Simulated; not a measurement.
## Run report: SnO, geometry relaxation (part 1 of 2)

System: SnO (4 atoms in the cell).
Method: DFT PBE+D3(BJ), scalar-relativistic, plane waves, PAW, PAW set soft_1, no spin polarisation.

The structure derives from a Materials Project entry. Figures and captions count atoms from 1; the log counts them from 0 in places.

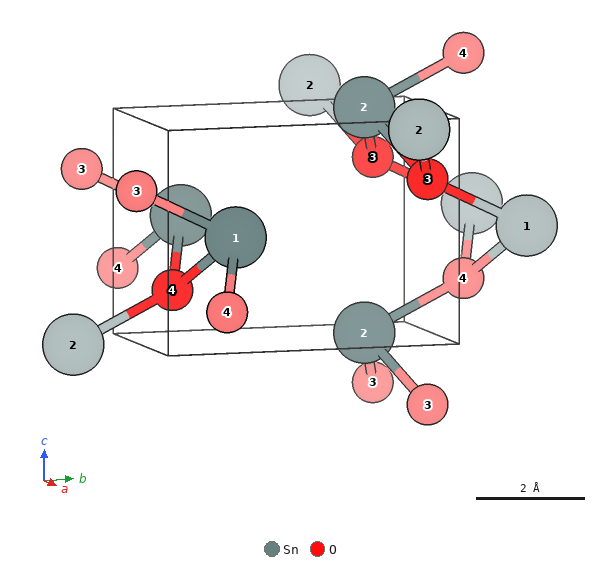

The structure as given in the input (ball-and-stick view of the cell of the calculation, seen slightly off an axis; neighbours outside the cell are drawn fainter; atoms are numbered from 1 in the order of the input). Near neighbours in the crystal (not all of them lie inside the picture): Sn has 3 O at 2.15 to 2.16 Å; O has 3 Sn at 2.15 to 2.16 Å.

**Input**
```yaml
crystal:
  lattice:
    - [3.355005, 0.0, 0.0]
    - [0.0, 5.674104, 0.0]
    - [0.0, 0.0, 4.22197]
  atoms:
    - { symbol: Sn, position: [0.0, 0.231909, 0.513144] }
    - { symbol: Sn, position: [0.5, 0.768091, 0.013144] }
    - { symbol: O, position: [0.0, 0.89125, 0.736857] }
    - { symbol: O, position: [0.5, 0.10875, 0.236857] }
basis:
  ecutwfc: 520.0
kpoints:
  mp_grid: { grid: [8, 6, 6] }
hamiltonian:
  xc: pbe
  pseudopotentials: { kind: paw, paw: { folder: soft_1 } }
  dispersion: d3bj
scf:
  occupations: { method: gaussian, width: 0.02 }
output:
  forces: true
  stress: true
  eigenvalues: true
relax:
  adjacent_minimum: "off"
  f_tol: 0.005
  max_steps: 80
  cell: { stress_tol: 0.05 }
```

Machine: 1 thread of Arm Neoverse N1, 98 GiB of memory available, shared host.

Run as:
```bash
dft run input.yaml --threads 1 --pin off --max-ram 2048MiB --backend cpu --events-out ev --progress --plain --runs-dir out
```

**The program's output**
```
Engine: dft, aarch64-unknown-linux-gnu
Pseudopotentials: kind: paw
Pseudopotential: Sn, paw, valence charge 14, recommended cutoff 420 eV (normal), [file]
Pseudopotential: O, paw, valence charge 6, recommended cutoff 420 eV (normal), [file]
Functional definition: PBE
  parameter kappa = 0.804
  parameter beta = 0.06672455060314922
  exchange = pbe_x(kappa = kappa, mu = beta*pi^2/3)
  correlation = pbe_c(beta = beta)
Crystal: 4 atoms, lattice volume = 80.372 Å³
Basis set: ecut = 520 eV, 2159 PW (Γ), exchange–correlation on 50×90×64 points (8 copies of the dense FFT grid, shifted against one another)
Bands: 24, of which v1, the nominal top of the filled ones, is band 20 counted from 1 (19 counted from 0)
Symmetry: 4 space group operations
Space group: Pmn21 (ITA 31), of the structure as read, at distance tolerance 4.3e-5 Å
k-points: 80 of 288 (time reversal used)
Non-local potential: Sn, projectors of the file, l = 0: 2, l = 1: 2, l = 2: 2, l = 3: 1
Non-local potential: O, projectors of the file, l = 0: 2, l = 1: 2, l = 2: 1
PAW form: soft (Blöchl's): semilocal exchange-correlation on the pseudo side does not see the compensation charge
PAW one-centre angular grid: Sn, 590 points (default); XC on 64 Gauss nodes
PAW one-centre angular grid: O, 110 points (default); XC on 64 Gauss nodes
Initial density: superposition of atomic densities (chi_scale 0.1, normalization cell, long waves kept (reshape's long-wave potential 0.31 eV rms))
Initial wavefunctions: pseudopotential atomic-orbital guess
Functional: x = pbe(κ = 0.804, μ = 0.2195149727645171), c = pbe(β = 0.06672455060314922)
SCF iter   1: F=—  HF=-13184.686888 eV  |F-HF|=—  |Δ(HF+E_count)|=         —  Δρ=4.62e-2  dr2=2.28e0  ethr=3.10e-3  ⟨swp⟩=6.2  Hψ=9589  notcnv=0
preconditioner: auto → Resta (q_TF=auto, 2.429 Å⁻¹)  ε∞=3.1  [insulator: Δε(μ)=1.423 eV  Ē_g=18.015 eV  σ=0.020 eV  W_gap=1.00  n_scr=20 (ndim 8)  ℏωp=26.2 eV  f_vac=0.000  D(μ)=0.00/eV (n_scr^D=0)  ε∞_Penn≈3.1]
SCF iter   2: F=—  HF=-13184.186195 eV  |F-HF|=—  |Δ(HF+E_count)|=   5.01e-1  Δρ=2.01e-2  dr2=4.13e-1  ethr=3.10e-3  ⟨swp⟩=3.4  Hψ=4831  notcnv=0
SCF iter   3: F=—  HF=-13184.124547 eV  |F-HF|=—  |Δ(HF+E_count)|=   6.16e-2  Δρ=5.93e-3  dr2=2.49e-2  ethr=1.03e-3  ⟨swp⟩=3.3  Hψ=4064  notcnv=0
SCF iter   4: F=—  HF=-13184.128710 eV  |F-HF|=—  |Δ(HF+E_count)|=   4.16e-3  Δρ=1.36e-3  dr2=1.65e-3  ethr=6.22e-5  ⟨swp⟩=3.0  Hψ=4096  notcnv=0
SCF iter   5: F=—  HF=-13184.129096 eV  |F-HF|=—  |Δ(HF+E_count)|=   3.86e-4  Δρ=4.00e-4  dr2=9.83e-5  ethr=4.13e-6  ⟨swp⟩=2.0  Hψ=2981  notcnv=0
SCF iter   6: F=—  HF=-13184.129298 eV  |F-HF|=—  |Δ(HF+E_count)|=   2.02e-4  Δρ=7.78e-5  dr2=4.02e-6  ethr=2.46e-7  ⟨swp⟩=2.6  Hψ=3138  notcnv=0
SCF iter   7: F=—  HF=-13184.129305 eV  |F-HF|=—  |Δ(HF+E_count)|=   6.70e-6  Δρ=2.43e-5  dr2=4.56e-7  ethr=1.01e-8  ⟨swp⟩=2.0  Hψ=3470  notcnv=0
SCF iter   8: F=-13184.129305 eV  HF=-13184.129305 eV  |F-HF|=1.53e-10  |Δ(HF+E_count)|=   2.30e-7  Δρ=5.65e-6  dr2=1.98e-8  ethr=2.50e-10  ⟨swp⟩=7.5  Hψ=9770  notcnv=0
SCF 1 converged in 8 iterations: F = -13184.129305 eV  dr2 = 1.98e-8
  greatest PAW one-centre occupation: 0.993 electrons in one spin orbital (limit 2), on the Sn atom at site 1 (counted from 0), in its partial waves of l = 2
relax step   1: F+E_penalty+E_count = -13184.12930495 eV  Δ(F+E_penalty+E_count) = +0.000e0 eV  max|allowed force component| = 1.100e-1 eV/Å  Δτ_max = 0.0000 Å  P = -1.324 GPa  Ω = 80.372 Å³  (8 SCF iters, dr2 threshold 1.00e-7 eV, accepted)
Crystal: 4 atoms, lattice volume = 77.484 Å³
Basis set: ecut = 520 eV, 2083 PW (Γ), exchange–correlation on 50×90×64 points (8 copies of the dense FFT grid, shifted against one another)
Initial density: handed on by an earlier stage of this run
Initial wavefunctions: those handed on with the density
iter 1 solved again at ethr=2.17e-5 eV; its pass at ethr=3.10e-3 eV (dr2=8.68e-3 eV) is discarded
SCF iter   1: F=—  HF=-13184.141443 eV  |F-HF|=—  |Δ(HF+E_count)|=         —  Δρ=2.42e-3  dr2=8.93e-3  ethr=2.17e-5  ⟨swp⟩=2.1  Hψ=11773  notcnv=0
preconditioner: auto → Resta (q_TF=auto, 2.444 Å⁻¹)  ε∞=3.3  [insulator: Δε(μ)=1.305 eV  Ē_g=17.727 eV  σ=0.020 eV  W_gap=1.00  n_scr=20 (ndim 8)  ℏωp=26.7 eV  f_vac=0.000  D(μ)=0.00/eV (n_scr^D=0)  ε∞_Penn≈3.3]
SCF iter   2: F=—  HF=-13184.139512 eV  |F-HF|=—  |Δ(HF+E_count)|=   1.93e-3  Δρ=1.05e-3  dr2=1.51e-3  ethr=2.17e-5  ⟨swp⟩=3.1  Hψ=3838  notcnv=0
SCF iter   3: F=—  HF=-13184.139270 eV  |F-HF|=—  |Δ(HF+E_count)|=   2.42e-4  Δρ=3.05e-4  dr2=8.14e-5  ethr=3.77e-6  ⟨swp⟩=2.5  Hψ=3742  notcnv=0
SCF iter   4: F=—  HF=-13184.139310 eV  |F-HF|=—  |Δ(HF+E_count)|=   3.96e-5  Δρ=5.05e-5  dr2=2.43e-6  ethr=2.03e-7  ⟨swp⟩=2.5  Hψ=3088  notcnv=0
iter 5 did not close the SCF: its close was put off for the readings that it lacked (scf_convergence_deferred on its scf_iter line)
SCF iter   5: F=-13184.139312 eV  HF=-13184.139312 eV  |F-HF|=9.95e-8  |Δ(HF+E_count)|=   1.70e-6  Δρ=2.00e-5  dr2=2.61e-7  ethr=6.07e-9  ⟨swp⟩=2.0  Hψ=3520  notcnv=0
SCF iter   6: F=-13184.139312 eV  HF=-13184.139312 eV  |F-HF|=2.81e-9  |Δ(HF+E_count)|=   1.80e-7  Δρ=4.30e-6  dr2=1.11e-8  ethr=6.54e-10  ⟨swp⟩=3.6  Hψ=8077  notcnv=0
SCF 2 converged in 6 iterations: F = -13184.139312 eV  dr2 = 1.11e-8
  greatest PAW one-centre occupation: 0.993 electrons in one spin orbital (limit 2), on the Sn atom at site 0 (counted from 0), in its partial waves of l = 2
relax step   2: F+E_penalty+E_count = -13184.13931171 eV  Δ(F+E_penalty+E_count) = -1.001e-2 eV  max|allowed force component| = 4.648e-2 eV/Å  Δτ_max = 0.0252 Å  P = -0.185 GPa  Ω = 77.484 Å³  energy of the carried Pulay correction = +1.276e-4 eV  (6 SCF iters, dr2 threshold 4.00e-7 eV, accepted)
Crystal: 4 atoms, lattice volume = 76.837 Å³
Basis set: ecut = 520 eV, 2067 PW (Γ), exchange–correlation on 50×90×64 points (8 copies of the dense FFT grid, shifted against one another)
iter 1 solved again at ethr=1.47e-6 eV; its pass at ethr=3.10e-3 eV (dr2=5.88e-4 eV) is discarded
SCF iter   1: F=—  HF=-13184.140810 eV  |F-HF|=—  |Δ(HF+E_count)|=         —  Δρ=1.03e-3  dr2=5.61e-4  ethr=1.47e-6  ⟨swp⟩=2.3  Hψ=11955  notcnv=0
preconditioner: auto → Resta (q_TF=auto, 2.447 Å⁻¹)  ε∞=3.3  [insulator: Δε(μ)=1.299 eV  Ē_g=17.779 eV  σ=0.020 eV  W_gap=1.00  n_scr=20 (ndim 8)  ℏωp=26.8 eV  f_vac=0.000  D(μ)=0.00/eV (n_scr^D=0)  ε∞_Penn≈3.3]
SCF iter   2: F=—  HF=-13184.140744 eV  |F-HF|=—  |Δ(HF+E_count)|=   6.68e-5  Δρ=5.38e-4  dr2=1.65e-4  ethr=1.40e-6  ⟨swp⟩=1.0  Hψ=1956  notcnv=0
SCF iter   3: F=—  HF=-13184.140757 eV  |F-HF|=—  |Δ(HF+E_count)|=   1.30e-5  Δρ=7.75e-5  dr2=4.42e-6  ethr=4.13e-7  ⟨swp⟩=2.8  Hψ=3504  notcnv=0
iter 4 did not close the SCF: its close was put off for the readings that it lacked (scf_convergence_deferred on its scf_iter line)
SCF iter   4: F=-13184.140759 eV  HF=-13184.140759 eV  |F-HF|=2.06e-7  |Δ(HF+E_count)|=   2.06e-6  Δρ=2.07e-5  dr2=2.87e-7  ethr=1.10e-8  ⟨swp⟩=2.6  Hψ=3227  notcnv=0
iter 5 did not close the SCF: its close was put off for the readings that it lacked (scf_convergence_deferred on its scf_iter line)
SCF iter   5: F=-13184.140759 eV  HF=-13184.140759 eV  |F-HF|=1.34e-8  |Δ(HF+E_count)|=   2.52e-7  Δρ=6.27e-6  dr2=2.04e-8  ethr=7.19e-10  ⟨swp⟩=2.5  Hψ=3110  notcnv=0
SCF iter   6: F=-13184.140759 eV  HF=-13184.140759 eV  |F-HF|=8.60e-10  |Δ(HF+E_count)|=   2.01e-8  Δρ=1.27e-6  dr2=1.10e-9  ethr=5.09e-11  ⟨swp⟩=2.8  Hψ=6570  notcnv=0
SCF 3 converged in 6 iterations: F = -13184.140759 eV  dr2 = 1.10e-9
relax step   3: F+E_penalty+E_count = -13184.14075887 eV  Δ(F+E_penalty+E_count) = -1.447e-3 eV  max|allowed force component| = 6.326e-2 eV/Å  Δτ_max = 0.0097 Å  P = +0.290 GPa  Ω = 76.837 Å³  energy of the carried Pulay correction = +1.569e-4 eV  (6 SCF iters, dr2 threshold 4.00e-7 eV, accepted)
Crystal: 4 atoms, lattice volume = 76.354 Å³
iter 1 solved again at ethr=1.41e-6 eV; its pass at ethr=3.10e-3 eV (dr2=5.64e-4 eV) is discarded
SCF iter   1: F=—  HF=-13184.142265 eV  |F-HF|=—  |Δ(HF+E_count)|=         —  Δρ=1.03e-3  dr2=5.08e-4  ethr=1.41e-6  ⟨swp⟩=2.1  Hψ=12122  notcnv=0
preconditioner: auto → Resta (q_TF=auto, 2.450 Å⁻¹)  ε∞=3.3  [insulator: Δε(μ)=1.290 eV  Ē_g=17.782 eV  σ=0.020 eV  W_gap=1.00  n_scr=20 (ndim 8)  ℏωp=26.9 eV  f_vac=0.000  D(μ)=0.00/eV (n_scr^D=0)  ε∞_Penn≈3.3]
SCF iter   2: F=—  HF=-13184.142219 eV  |F-HF|=—  |Δ(HF+E_count)|=   4.57e-5  Δρ=4.76e-4  dr2=1.04e-4  ethr=1.27e-6  ⟨swp⟩=2.0  Hψ=2711  notcnv=0
SCF iter   3: F=—  HF=-13184.142248 eV  |F-HF|=—  |Δ(HF+E_count)|=   2.85e-5  Δρ=1.02e-4  dr2=5.99e-6  ethr=2.59e-7  ⟨swp⟩=2.7  Hψ=3512  notcnv=0
iter 4 did not close the SCF: its close was put off for the readings that it lacked (scf_convergence_deferred on its scf_iter line)
SCF iter   4: F=-13184.142251 eV  HF=-13184.142251 eV  |F-HF|=9.03e-8  |Δ(HF+E_count)|=   3.10e-6  Δρ=1.86e-5  dr2=2.35e-7  ethr=1.50e-8  ⟨swp⟩=2.0  Hψ=2551  notcnv=0
iter 5 did not close the SCF: its close was put off for the readings that it lacked (scf_convergence_deferred on its scf_iter line)
SCF iter   5: F=-13184.142251 eV  HF=-13184.142251 eV  |F-HF|=1.95e-8  |Δ(HF+E_count)|=   1.24e-7  Δρ=5.72e-6  dr2=1.72e-8  ethr=5.87e-10  ⟨swp⟩=2.7  Hψ=3489  notcnv=0
SCF iter   6: F=-13184.142251 eV  HF=-13184.142251 eV  |F-HF|=7.77e-10  |Δ(HF+E_count)|=   2.24e-8  Δρ=1.09e-6  dr2=7.17e-10  ethr=4.31e-11  ⟨swp⟩=2.6  Hψ=6487  notcnv=0
SCF 4 converged in 6 iterations: F = -13184.142251 eV  dr2 = 7.17e-10
relax step   4: F+E_penalty+E_count = -13184.14225081 eV  Δ(F+E_penalty+E_count) = -1.492e-3 eV  max|allowed force component| = 6.295e-2 eV/Å  Δτ_max = 0.0085 Å  P = +0.343 GPa  Ω = 76.354 Å³  energy of the carried Pulay correction = +1.789e-4 eV  (6 SCF iters, dr2 threshold 4.00e-7 eV, accepted)
Crystal: 4 atoms, lattice volume = 74.121 Å³
Basis set: ecut = 520 eV, 2003 PW (Γ), exchange–correlation on 50×90×64 points (8 copies of the dense FFT grid, shifted against one another)
iter 1 solved again at ethr=6.61e-5 eV; its pass at ethr=3.10e-3 eV (dr2=2.64e-2 eV) is discarded
SCF iter   1: F=—  HF=-13184.148461 eV  |F-HF|=—  |Δ(HF+E_count)|=         —  Δρ=7.91e-3  dr2=2.75e-2  ethr=6.61e-5  ⟨swp⟩=2.0  Hψ=11709  notcnv=0
preconditioner: auto → none  [insulator: Δε(μ)=1.309 eV  Ē_g=17.812 eV  σ=0.020 eV  W_gap=1.00  n_scr=16 (ndim 8)  ℏωp=27.3 eV  f_vac=0.000  D(μ)=0.00/eV (n_scr^D=0)  ε∞_Penn≈3.3]
SCF iter   2: F=—  HF=-13184.143907 eV  |F-HF|=—  |Δ(HF+E_count)|=   4.55e-3  Δρ=2.87e-3  dr2=2.61e-3  ethr=6.61e-5  ⟨swp⟩=3.2  Hψ=4046  notcnv=0
SCF iter   3: F=—  HF=-13184.144355 eV  |F-HF|=—  |Δ(HF+E_count)|=   4.48e-4  Δρ=1.14e-3  dr2=4.79e-4  ethr=6.53e-6  ⟨swp⟩=2.5  Hψ=3285  notcnv=0
SCF iter   4: F=—  HF=-13184.144468 eV  |F-HF|=—  |Δ(HF+E_count)|=   1.13e-4  Δρ=3.00e-4  dr2=7.49e-5  ethr=1.20e-6  ⟨swp⟩=2.0  Hψ=3416  notcnv=0
SCF iter   5: F=—  HF=-13184.144466 eV  |F-HF|=—  |Δ(HF+E_count)|=   1.45e-6  Δρ=6.64e-5  dr2=1.16e-6  ethr=1.87e-7  ⟨swp⟩=2.1  Hψ=3110  notcnv=0
SCF iter   6: F=-13184.144467 eV  HF=-13184.144467 eV  |F-HF|=2.34e-8  |Δ(HF+E_count)|=   9.92e-7  Δρ=1.24e-5  dr2=4.14e-8  ethr=1.00e-9  ⟨swp⟩=7.0  Hψ=9120  notcnv=0
SCF 5 converged in 6 iterations: F = -13184.144467 eV  dr2 = 4.14e-8
relax step   5: F+E_penalty+E_count = -13184.14446729 eV  Δ(F+E_penalty+E_count) = -2.216e-3 eV  max|allowed force component| = 1.361e-1 eV/Å  Δτ_max = 0.0696 Å  P = +0.436 GPa  Ω = 74.121 Å³  energy of the carried Pulay correction = +2.823e-4 eV  (6 SCF iters, dr2 threshold 4.00e-7 eV, accepted)
Crystal: 4 atoms, lattice volume = 75.133 Å³
Basis set: ecut = 520 eV, 2031 PW (Γ), exchange–correlation on 50×90×64 points (8 copies of the dense FFT grid, shifted against one another)
iter 1 solved again at ethr=7.82e-6 eV; its pass at ethr=3.10e-3 eV (dr2=3.13e-3 eV) is discarded
SCF iter   1: F=—  HF=-13184.146836 eV  |F-HF|=—  |Δ(HF+E_count)|=         —  Δρ=2.74e-3  dr2=3.09e-3  ethr=7.82e-6  ⟨swp⟩=2.1  Hψ=11566  notcnv=0
preconditioner: auto → none  [insulator: Δε(μ)=1.318 eV  Ē_g=17.749 eV  σ=0.020 eV  W_gap=1.00  n_scr=16 (ndim 8)  ℏωp=27.1 eV  f_vac=0.000  D(μ)=0.00/eV (n_scr^D=0)  ε∞_Penn≈3.3]
SCF iter   2: F=—  HF=-13184.146227 eV  |F-HF|=—  |Δ(HF+E_count)|=   6.08e-4  Δρ=1.13e-3  dr2=3.51e-4  ethr=7.71e-6  ⟨swp⟩=2.1  Hψ=3636  notcnv=0
SCF iter   3: F=—  HF=-13184.146263 eV  |F-HF|=—  |Δ(HF+E_count)|=   3.50e-5  Δρ=3.63e-4  dr2=4.85e-5  ethr=8.79e-7  ⟨swp⟩=2.7  Hψ=3173  notcnv=0
SCF iter   4: F=—  HF=-13184.146266 eV  |F-HF|=—  |Δ(HF+E_count)|=   3.28e-6  Δρ=8.82e-5  dr2=5.63e-6  ethr=1.21e-7  ⟨swp⟩=2.0  Hψ=3479  notcnv=0
iter 5 did not close the SCF: its close was put off for the readings that it lacked (scf_convergence_deferred on its scf_iter line)
SCF iter   5: F=-13184.146265 eV  HF=-13184.146265 eV  |F-HF|=7.48e-8  |Δ(HF+E_count)|=   6.25e-7  Δρ=2.71e-5  dr2=1.83e-7  ethr=1.41e-8  ⟨swp⟩=2.0  Hψ=3337  notcnv=0
SCF iter   6: F=-13184.146265 eV  HF=-13184.146265 eV  |F-HF|=3.49e-9  |Δ(HF+E_count)|=   1.13e-7  Δρ=4.44e-6  dr2=4.74e-9  ethr=4.57e-10  ⟨swp⟩=3.7  Hψ=8109  notcnv=0
SCF 6 converged in 6 iterations: F = -13184.146265 eV  dr2 = 4.74e-9
relax step   6: F+E_penalty+E_count = -13184.14626530 eV  Δ(F+E_penalty+E_count) = -1.798e-3 eV  max|allowed force component| = 1.045e-1 eV/Å  Δτ_max = 0.0291 Å  P = -0.401 GPa  Ω = 75.133 Å³  energy of the carried Pulay correction = +2.350e-4 eV  (6 SCF iters, dr2 threshold 4.00e-7 eV, accepted)
Crystal: 4 atoms, lattice volume = 74.876 Å³
Basis set: ecut = 520 eV, 2019 PW (Γ), exchange–correlation on 50×90×64 points (8 copies of the dense FFT grid, shifted against one another)
iter 1 solved again at ethr=6.46e-7 eV; its pass at ethr=3.10e-3 eV (dr2=2.58e-4 eV) is discarded
```

The PBE+D3(BJ) cell relaxation behind this (4 atoms in its input) took 5.3 min (wall time) on one thread of Arm Neoverse N1. The machine was shared with other jobs. The program was a development build.
